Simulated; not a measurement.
## GaSb (F-43m): energy less the reference against strain, fitted and tested on a withheld row

The database entry behind the starting cell differs from later determinations by our own check (about 0.4 % long), so it need not match the best structure at ambient conditions.

System: GaSb (F-43m), 1 Ga and 1 Sb in the cell. From the study “GaSb (F-43m): modes against biaxial strain in the (111) plane”.

Method: DFT PBEsol, scalar-relativistic, plane waves, PAW; PAW set soft_1. Settings shared by all rows: cutoff 420 eV, 12×12×12 k-mesh, Gaussian occupations. At strain (%) 3 and 4 the gap on the mesh is under 0.05 eV, where mesh and smearing no longer suit, so these members are left out. Spin-orbit coupling is left out, which can matter for the heavy elements here. The PAW files were made for PBE; the program adapts parts of them to the functional of the run, but their partial waves stay those of PBE, an approximation that was not tested in this session. Only the zone centre was solved, so an instability at another wavevector cannot show here. The k mesh is shifted off Γ, so the gap on the mesh misses a band edge that lies there.

Stress is positive in compression; energies are extrapolated to zero smearing, and E0 is that at rest; members with a gap under 0.05 eV are left out; the edges not held and the atoms are relaxed in each cell; all runs use 12×12×12 k points and Gaussian smearing of 0.015 eV.

The table, with one value held back:

```
strain (%)  energy less the reference (meV/atom)
        -4                                 36.92
        -3                                 20.35
        -2                                  8.87
        -1                                  2.18
         0                                  0.00
         1                                  2.02
         2                                     ?
```

**Question.** Fit the rows given and predict the energy less the reference at strain = 2 %.

**Law.** Counted from rest, the energy starts with the square of the strain, and a cubic term holds the first anharmonic part. In symbols, E = c2 x² + c3 x³, x in %, with energy less the reference in meV/atom.

**Fit.** Least squares on 5 rows gives c2 = 2.1179 and c3 = -0.047507.

```csv
strain (%),computed,fit,computed − fit
-4,36.92,36.927,-0.007
-3,20.35,20.344,0.006
-2,8.87,8.852,0.018
-1,2.18,2.165,0.015
1,2.02,2.070,-0.050
```

The cubic term is negative, so stretching costs less than compression of the same size.

**Prediction.** At strain = 2 % the law predicts 8.092 meV/atom. The computed value is 7.95 meV/atom, 0.142 below the prediction. The row lies beyond the fitted rows, so this is an extrapolation. The miss is 5.6 times the rms residual of the fit, 0.025.

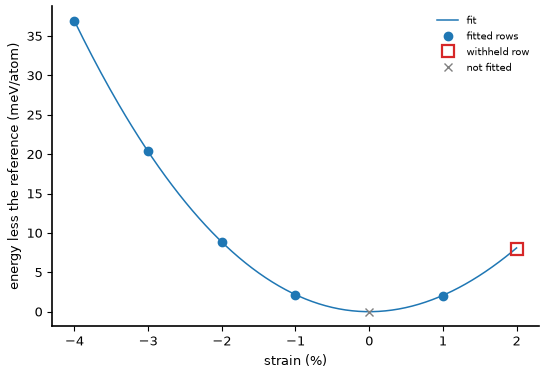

The rows, the fitted law and the withheld row.

Wall times in the study that this comes from, which may hold more runs than are used here (PBEsol, GaSb, 2 atoms, k-mesh 12×12×12, cutoff 420 eV), all on 4 threads of Intel Xeon Platinum 8581C at 2.10GHz (Emerald Rapids), shared host:

| run | runs | wall time |
| --- | --- | --- |
| cell relaxation | 8 | 5.8 to 14 s each |
| DFPT phonons | 7 | 23 to 26 s each |

[Logs are printed without paths, hosts, clocks, repeated set-up lines and the standing remarks that a program may print on its own settings, such as how far it seeks lower states.]

[Hosts, paths, dates, database ids (printed as entryN), source tags and the programs' standing remarks are cut or masked in the printed files.]
